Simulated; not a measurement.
# Al$_{4}$C: geometry relaxation (part 1 of 2)

The run: geometry relaxation of Al$_{4}$C (slab, 5 atoms in the cell). Method and program: DFT PBE, scalar-relativistic, plane waves, PAW, PAW set soft_1, no spin polarisation.

The structure derives from an entry of the Crystallography Open Database. The input holds or restrains some coordinates. Forces given for the steps count only the free coordinates.

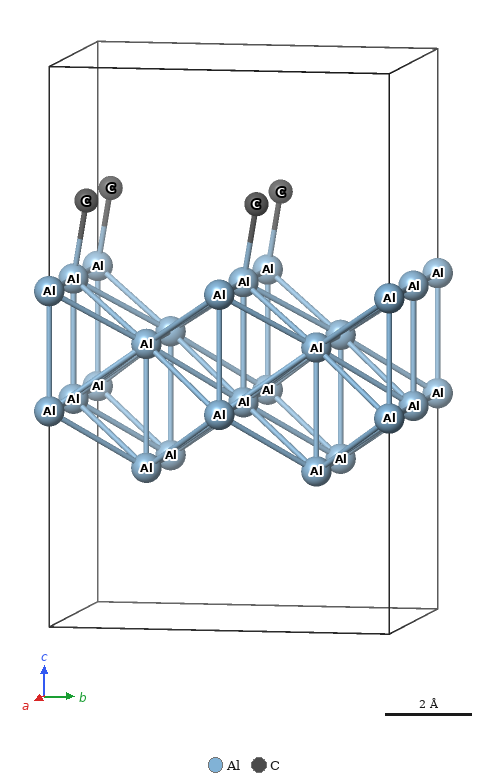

The structure as given in the input (ball-and-stick view of the 2 × 2 repeat of the cell, with the vacuum cut short, seen slightly off an axis). An atom can appear more than once, as a periodic image.

The input:
```yaml
crystal:
  lattice:
    - [2.8567582919, 0.0, 0.0]
    - [0.0, 4.0400663209, 0.0]
    - [0.0, 0.0, 19.7432786534]
  atoms:
    - { symbol: Al, position: [0.5, 0.5, 0.2026005949] }
    - { symbol: Al, position: [0.0, 0.0, 0.2749482111] }
    - { symbol: Al, position: [0.5, 0.5, 0.3495466412] }
    - { symbol: Al, position: [0.0, 0.0, 0.4175232897] }
    - { symbol: C, position: [0.1666666667, 0.1, 0.5128767317] }
basis:
  ecutwfc: 420
kpoints:
  mp_grid: { grid: [9, 7, 1] }
hamiltonian:
  xc: pbe
  pseudopotentials: { kind: paw, paw: { folder: soft_1 } }
scf:
  occupations: { method: gaussian, width: 0.1 }
output:
  forces: true
  eigenvalues: true
  write_density: true
  write_potential: true
  elf: true
  volumetric_format: npy
relax:
  adjacent_minimum: "off"
  f_tol: 0.025
  max_steps: 16
  constraints: [{ sites: [0, 1, 2, 3] }, { sites: [4], fix: xy }]
efield:
  axis: 3
  dipole_correction: true
  ramp_width: 0.04
```

Hardware: 1 thread of Intel Xeon (Sapphire Rapids), 32 GiB of memory available, shared host.

Launch command:
```bash
dft run input.yaml --threads 1 --pin off --max-ram 3072MiB --backend cpu --events-out ev --progress --plain --runs-dir out
```

What the program printed:
```
Engine: dft, x86_64-unknown-linux-gnu
Pseudopotentials: kind: paw
Pseudopotential: Al, paw, valence charge 3, recommended cutoff 420 eV (normal), [file]
Pseudopotential: C, paw, valence charge 4, recommended cutoff 420 eV (normal), [file]
Functional definition: PBE
  parameter kappa = 0.804
  parameter beta = 0.06672455060314922
  exchange = pbe_x(kappa = kappa, mu = beta*pi^2/3)
  correlation = pbe_c(beta = beta)
Crystal: 5 atoms, lattice volume = 227.867 Å³
Basis set: ecut = 420 eV, 4481 PW (Γ), exchange–correlation on 40×60×270 points (8 copies of the dense FFT grid, shifted against one another)
Bands: 13, of which v1, the nominal top of the filled ones, is band 8 counted from 1 (7 counted from 0)
Symmetry: 1 space group operations
Space group: P1 (ITA 1), of the structure as read, at distance tolerance 6.1e-5 Å
k-points: 32 of 63 (time reversal used)
Non-local potential: Al, projectors of the file, l = 0: 2, l = 1: 2, l = 2: 1
Non-local potential: C, projectors of the file, l = 0: 2, l = 1: 2, l = 2: 1
PAW form: soft (Blöchl's): semilocal exchange-correlation on the pseudo side does not see the compensation charge
PAW one-centre angular grid: Al, 110 points (default); XC on 64 Gauss nodes
PAW one-centre angular grid: C, 110 points (default); XC on 64 Gauss nodes
Initial density: superposition of atomic densities (neutral atoms: chi_scale 0, normalization atom)
Initial wavefunctions: pseudopotential atomic-orbital guess
Functional: x = pbe(κ = 0.804, μ = 0.2195149727645171), c = pbe(β = 0.06672455060314922)
SCF iter   1: F=—  HF=-2395.283805 eV  |F-HF|=—  |Δ(HF+E_count)|=         —  Δρ=2.97e-2  dr2=1.36e1  ethr=3.10e-3  p=0.000 e·Å  D=1.01e-7 V/Å  ΔV_dip=-0.00 eV  dr2_dipole=7.62e0  V_vac-E_F(+/−)=6.89/6.89 eV  ⟨swp⟩=8.7  Hψ=3467  notcnv=0
efield: sawtooth ramp at fractional position 0.8377 (placed from the atoms, in the widest stretch of the axis that holds none; the zero of the levels goes with the place), width 0.0400; the density the first Hamiltonian is built on has a dipole p = 0.000 e·Å; the dipole correction subtracts the counter field D = 1.01e-7 V/Å, which shifts the + side's vacuum level by -0.00 eV against the − side's; the planar-averaged density in the ramp window peaks in size at 1.0e-7 e/Å³
preconditioner: auto → LDOS  [metal: Δε(μ)=0.011 eV  Ē_g=6.094 eV  σ=0.100 eV  W_gap=0.06  n_scr=20 (ndim 8)  ℏωp=9.8 eV  f_vac=0.476  D(μ)=4.57/eV (n_scr^D=24)  β→1.0]
SCF iter   2: F=—  HF=-2394.314150 eV  |F-HF|=—  |Δ(HF+E_count)|=   9.70e-1  Δρ=1.07e-2  dr2=2.93e-1  ethr=3.10e-3  p=-0.210 e·Å  D=-1.67e-1 V/Å  ΔV_dip=3.29 eV  dr2_dipole=1.28e-5  V_vac-E_F(+/−)=7.12/3.83 eV  ⟨swp⟩=3.2  Hψ=1161  notcnv=0  defer=18
SCF iter   3: F=—  HF=-2394.312135 eV  |F-HF|=—  |Δ(HF+E_count)|=   2.02e-3  Δρ=3.34e-3  dr2=6.15e-2  ethr=1.83e-3  p=-0.187 e·Å  D=-1.49e-1 V/Å  ΔV_dip=2.94 eV  dr2_dipole=2.41e-3  V_vac-E_F(+/−)=7.05/4.11 eV  ⟨swp⟩=2.3  Hψ=755  notcnv=0  defer=18
SCF iter   4: F=—  HF=-2394.303020 eV  |F-HF|=—  |Δ(HF+E_count)|=   9.11e-3  Δρ=1.19e-3  dr2=5.55e-3  ethr=3.84e-4  p=-0.190 e·Å  D=-1.51e-1 V/Å  ΔV_dip=2.98 eV  dr2_dipole=6.56e-4  V_vac-E_F(+/−)=7.05/4.06 eV  ⟨swp⟩=2.5  Hψ=603  notcnv=0  defer=18
SCF iter   5: F=—  HF=-2394.302414 eV  |F-HF|=—  |Δ(HF+E_count)|=   6.07e-4  Δρ=4.55e-4  dr2=1.03e-3  ethr=3.47e-5  p=-0.192 e·Å  D=-1.52e-1 V/Å  ΔV_dip=3.01 eV  dr2_dipole=1.56e-5  V_vac-E_F(+/−)=7.04/4.03 eV  ⟨swp⟩=2.5  Hψ=660  notcnv=0  defer=18
SCF iter   6: F=—  HF=-2394.302368 eV  |F-HF|=—  |Δ(HF+E_count)|=   4.58e-5  Δρ=1.72e-4  dr2=9.84e-5  ethr=6.46e-6  p=-0.191 e·Å  D=-1.52e-1 V/Å  ΔV_dip=3.00 eV  dr2_dipole=1.36e-6  V_vac-E_F(+/−)=7.02/4.02 eV  ⟨swp⟩=2.2  Hψ=654  notcnv=0  defer=18
SCF iter   7: F=—  HF=-2394.302364 eV  |F-HF|=—  |Δ(HF+E_count)|=   4.17e-6  Δρ=6.40e-5  dr2=2.25e-5  ethr=9.77e-8  p=-0.191 e·Å  D=-1.52e-1 V/Å  ΔV_dip=3.00 eV  dr2_dipole=5.49e-6  V_vac-E_F(+/−)=7.02/4.02 eV  ⟨swp⟩=20.6  Hψ=5097  notcnv=0
SCF iter   8: F=-2394.302364 eV  HF=-2394.302365 eV  |F-HF|=1.25e-6  |Δ(HF+E_count)|=   1.39e-6  Δρ=2.02e-5  dr2=2.26e-6  ethr=9.77e-8  p=-0.191 e·Å  D=-1.52e-1 V/Å  ΔV_dip=3.00 eV  dr2_dipole=1.88e-7  V_vac-E_F(+/−)=7.02/4.02 eV  ⟨swp⟩=14.2  Hψ=3954  notcnv=0
SCF 1 converged in 8 iterations: F = -2394.302364 eV  dr2 = 2.26e-6
  greatest PAW one-centre occupation: 0.752 electrons in one spin orbital (limit 2), on the C atom at site 4 (counted from 0), in its partial waves of l = 0
relax step   1: F+E_penalty+E_count = -2394.30236403 eV  Δ(F+E_penalty+E_count) = +0.000e0 eV  max|allowed force component| = 2.101e-1 eV/Å  Δτ_max = 0.0000 Å  (8 SCF iters, dr2 threshold 1.56e-5 eV, accepted)
Initial density: handed on by an earlier stage of this run
Initial wavefunctions: those handed on with the density
iter 1 solved again at ethr=6.48e-5 eV; its pass at ethr=3.10e-3 eV (dr2=1.04e-2 eV) is discarded
SCF iter   1: F=—  HF=-2394.304434 eV  |F-HF|=—  |Δ(HF+E_count)|=         —  Δρ=8.69e-4  dr2=1.03e-2  ethr=6.48e-5  p=-0.191 e·Å  D=-1.52e-1 V/Å  ΔV_dip=3.00 eV  dr2_dipole=4.33e-3  V_vac-E_F(+/−)=7.03/4.04 eV  ⟨swp⟩=1.0  Hψ=1600  notcnv=0  defer=2
efield: sawtooth ramp at fractional position 0.8377 (handed on by an earlier solve), width 0.0400; the density the first Hamiltonian is built on has a dipole p = -0.191 e·Å; the dipole correction subtracts the counter field D = -1.52e-1 V/Å, which shifts the + side's vacuum level by +3.00 eV against the − side's; the planar-averaged density in the ramp window peaks in size at 1.4e-6 e/Å³
preconditioner: auto → LDOS  [metal: Δε(μ)=0.010 eV  Ē_g=5.897 eV  σ=0.100 eV  W_gap=0.06  n_scr=20 (ndim 8)  ℏωp=9.8 eV  f_vac=0.491  D(μ)=4.27/eV (n_scr^D=24)  β→1.0]
SCF iter   2: F=—  HF=-2394.304057 eV  |F-HF|=—  |Δ(HF+E_count)|=   3.77e-4  Δρ=1.95e-4  dr2=4.01e-4  ethr=6.46e-5  p=-0.192 e·Å  D=-1.52e-1 V/Å  ΔV_dip=3.01 eV  dr2_dipole=1.64e-4  V_vac-E_F(+/−)=7.03/4.03 eV  ⟨swp⟩=1.0  Hψ=401  notcnv=0  defer=2
SCF iter   3: F=—  HF=-2394.304071 eV  |F-HF|=—  |Δ(HF+E_count)|=   1.36e-5  Δρ=1.19e-4  dr2=1.09e-4  ethr=2.51e-6  p=-0.192 e·Å  D=-1.52e-1 V/Å  ΔV_dip=3.01 eV  dr2_dipole=1.67e-5  V_vac-E_F(+/−)=7.03/4.02 eV  ⟨swp⟩=2.6  Hψ=633  notcnv=0  defer=2
SCF iter   4: F=—  HF=-2394.304063 eV  |F-HF|=—  |Δ(HF+E_count)|=   7.86e-6  Δρ=3.53e-5  dr2=7.02e-6  ethr=6.80e-7  p=-0.192 e·Å  D=-1.52e-1 V/Å  ΔV_dip=3.01 eV  dr2_dipole=1.24e-6  V_vac-E_F(+/−)=7.03/4.02 eV  ⟨swp⟩=1.3  Hψ=451  notcnv=0  defer=2
SCF iter   5: F=-2394.304064 eV  HF=-2394.304064 eV  |F-HF|=1.88e-7  |Δ(HF+E_count)|=   8.37e-7  Δρ=1.12e-5  dr2=2.52e-7  ethr=1.72e-8  p=-0.192 e·Å  D=-1.52e-1 V/Å  ΔV_dip=3.01 eV  dr2_dipole=8.50e-11  V_vac-E_F(+/−)=7.03/4.02 eV  ⟨swp⟩=15.4  Hψ=4157  notcnv=0
SCF 2 converged in 5 iterations: F = -2394.304064 eV  dr2 = 2.52e-7
relax step   2: F+E_penalty+E_count = -2394.30406393 eV  Δ(F+E_penalty+E_count) = -1.700e-3 eV  max|allowed force component| = 1.109e-1 eV/Å  Δτ_max = 0.0106 Å  (5 SCF iters, dr2 threshold 2.76e-6 eV, accepted)
SCF iter   1: F=—  HF=-2394.305137 eV  |F-HF|=—  |Δ(HF+E_count)|=         —  Δρ=9.62e-4  dr2=1.28e-2  ethr=7.74e-4  p=-0.192 e·Å  D=-1.52e-1 V/Å  ΔV_dip=3.01 eV  dr2_dipole=5.42e-3  V_vac-E_F(+/−)=7.05/4.04 eV  ⟨swp⟩=1.0  Hψ=928  notcnv=0  defer=2
efield: sawtooth ramp at fractional position 0.8377 (handed on by an earlier solve), width 0.0400; the density the first Hamiltonian is built on has a dipole p = -0.192 e·Å; the dipole correction subtracts the counter field D = -1.52e-1 V/Å, which shifts the + side's vacuum level by +3.01 eV against the − side's; the planar-averaged density in the ramp window peaks in size at 1.4e-6 e/Å³
preconditioner: auto → LDOS  [metal: Δε(μ)=0.015 eV  Ē_g=5.896 eV  σ=0.100 eV  W_gap=0.09  n_scr=20 (ndim 8)  ℏωp=9.8 eV  f_vac=0.492  D(μ)=4.33/eV (n_scr^D=24)  β→1.0]
SCF iter   2: F=—  HF=-2394.304693 eV  |F-HF|=—  |Δ(HF+E_count)|=   4.45e-4  Δρ=2.10e-4  dr2=5.25e-4  ethr=8.01e-5  p=-0.193 e·Å  D=-1.53e-1 V/Å  ΔV_dip=3.02 eV  dr2_dipole=2.26e-4  V_vac-E_F(+/−)=7.05/4.03 eV  ⟨swp⟩=1.0  Hψ=672  notcnv=0  defer=2
SCF iter   3: F=—  HF=-2394.304706 eV  |F-HF|=—  |Δ(HF+E_count)|=   1.36e-5  Δρ=1.33e-4  dr2=1.33e-4  ethr=3.28e-6  p=-0.193 e·Å  D=-1.53e-1 V/Å  ΔV_dip=3.02 eV  dr2_dipole=2.30e-5  V_vac-E_F(+/−)=7.04/4.02 eV  ⟨swp⟩=2.8  Hψ=655  notcnv=0  defer=2
SCF iter   4: F=—  HF=-2394.304695 eV  |F-HF|=—  |Δ(HF+E_count)|=   1.13e-5  Δρ=3.67e-5  dr2=7.28e-6  ethr=8.31e-7  p=-0.193 e·Å  D=-1.53e-1 V/Å  ΔV_dip=3.02 eV  dr2_dipole=1.29e-6  V_vac-E_F(+/−)=7.04/4.02 eV  ⟨swp⟩=1.4  Hψ=459  notcnv=0  defer=2
SCF iter   5: F=-2394.304696 eV  HF=-2394.304696 eV  |F-HF|=1.70e-7  |Δ(HF+E_count)|=   9.60e-7  Δρ=1.19e-5  dr2=2.93e-7  ethr=4.80e-9  p=-0.192 e·Å  D=-1.53e-1 V/Å  ΔV_dip=3.02 eV  dr2_dipole=1.04e-10  V_vac-E_F(+/−)=7.04/4.02 eV  ⟨swp⟩=15.5  Hψ=4230  notcnv=0
SCF 3 converged in 5 iterations: F = -2394.304696 eV  dr2 = 2.93e-7
  greatest PAW one-centre occupation: 0.751 electrons in one spin orbital (limit 2), on the C atom at site 4 (counted from 0), in its partial waves of l = 0
relax step   3: F+E_penalty+E_count = -2394.30469612 eV  Δ(F+E_penalty+E_count) = -6.322e-4 eV  max|allowed force component| = 2.269e-3 eV/Å  Δτ_max = 0.0116 Å  (5 SCF iters, dr2 threshold 7.68e-7 eV, accepted)
iter 1 solved again at ethr=1.97e-9 eV; its pass at ethr=3.10e-3 eV (dr2=3.15e-7 eV) is discarded
SCF iter   1: F=—  HF=-2394.304702 eV  |F-HF|=—  |Δ(HF+E_count)|=         —  Δρ=1.20e-5  dr2=3.16e-7  ethr=1.97e-9  p=-0.192 e·Å  D=-1.53e-1 V/Å  ΔV_dip=3.02 eV  dr2_dipole=1.06e-9  V_vac-E_F(+/−)=7.04/4.02 eV  ⟨swp⟩=1.0  Hψ=1600  notcnv=0
efield: sawtooth ramp at fractional position 0.8377 (handed on by an earlier solve), width 0.0400; the density the first Hamiltonian is built on has a dipole p = -0.192 e·Å; the dipole correction subtracts the counter field D = -1.53e-1 V/Å, which shifts the + side's vacuum level by +3.02 eV against the − side's; the planar-averaged density in the ramp window peaks in size at 1.4e-6 e/Å³
preconditioner: auto → LDOS  [metal: Δε(μ)=0.017 eV  Ē_g=5.896 eV  σ=0.100 eV  W_gap=0.09  n_scr=20 (ndim 8)  ℏωp=9.8 eV  f_vac=0.492  D(μ)=4.28/eV (n_scr^D=24)  β→1.0]
SCF iter   2: F=—  HF=-2394.304696 eV  |F-HF|=—  |Δ(HF+E_count)|=   5.38e-6  Δρ=7.07e-6  dr2=2.60e-7  ethr=1.97e-9  p=-0.192 e·Å  D=-1.53e-1 V/Å  ΔV_dip=3.02 eV  dr2_dipole=1.60e-8  V_vac-E_F(+/−)=7.04/4.02 eV  ⟨swp⟩=2.0  Hψ=661  notcnv=0
SCF iter   3: F=-2394.304696 eV  HF=-2394.304696 eV  |F-HF|=4.98e-10  |Δ(HF+E_count)|=   1.32e-8  Δρ=3.65e-6  dr2=5.79e-8  ethr=6.25e-10  p=-0.192 e·Å  D=-1.53e-1 V/Å  ΔV_dip=3.02 eV  dr2_dipole=6.56e-9  V_vac-E_F(+/−)=7.04/4.02 eV  ⟨swp⟩=9.7  Hψ=3081  notcnv=0
SCF 4 converged in 3 iterations: F = -2394.304696 eV  dr2 = 5.79e-8
relax step   4: F+E_penalty+E_count = -2394.30469614 eV  Δ(F+E_penalty+E_count) = -2.302e-8 eV  max|allowed force component| = 2.274e-3 eV/Å  Δτ_max = 0.0000 Å  (3 SCF iters, accepted)
```

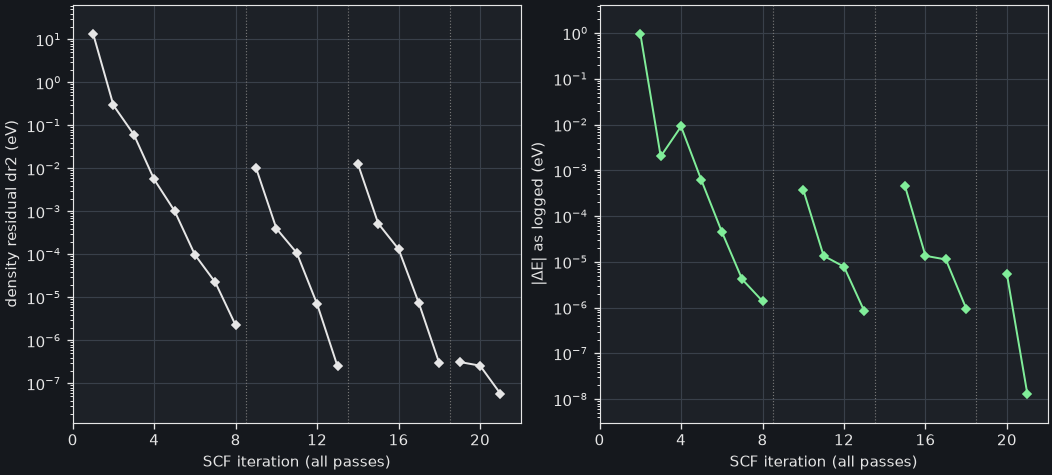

Convergence of the self-consistent field: density residual dr2 and size of the energy change against the SCF iteration. The dotted lines part the SCF passes of the relaxation: geometry steps, rejected trials and re-solves on a re-selected basis. The passes take 8, 5, 5 and 3 iterations.

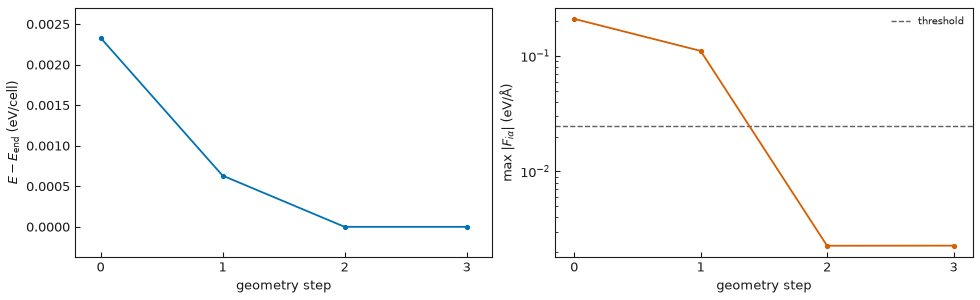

Progress of the restrained relaxation, step by step (the first geometry is step 0 here and step 1 in the log).

The PBE relaxation behind this (5 atoms in its input) took 28 s of wall time on one thread of Intel Xeon Platinum 8488C (Sapphire Rapids). The machine was shared, so the time is rough. The program was a development build.
